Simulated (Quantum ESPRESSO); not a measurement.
# Bands of Be₂C along high-symmetry lines

Be₂C (space group Fm3̄m, No. 225); a = 4.330 Å. The bands below were calculated in Quantum ESPRESSO with the PBE functional (a plane-wave cutoff of 544 eV and 14 × 14 × 14 k-points). Zero is the top of the valence band.

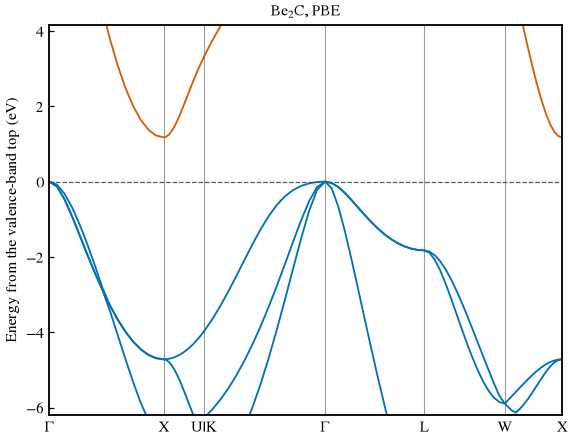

Along this path the valence-band top lies at Γ and the conduction-band bottom at X. The gap between them is 1.17 eV and indirect; the smallest vertical gap is 4.15 eV, at Γ. Gaps from PBE tend to fall short of measured ones, often by a third or more.

```
point  highest filled (eV)  lowest empty (eV)  difference (eV)
    Γ                 0.00               4.15             4.15
    X                −4.72               1.17             5.89
    U                −3.98               3.31             7.29
    K                −3.98               3.31             7.29
    L                −1.83               5.03             6.85
    W                −5.89               5.72            11.61
```

Some of these levels lie outside the frame of the plot.

Wall times in the study that this comes from, which may hold more runs than are used here (Quantum ESPRESSO's pw.x, PBE, Be2C, 3 atoms, cutoff 544.2 eV), all on 4 MPI ranks of Arm Neoverse V2, shared host:

| run | k-mesh | wall time |
| --- | --- | --- |
| SCF | 14×14×14 | 2.8 s |
| bands at fixed density | – | 2.1 s |

Each time is that of one step. Some steps read the files of earlier runs, which need not all be listed here.

[This study's Quantum ESPRESSO runs used version 7.5.]
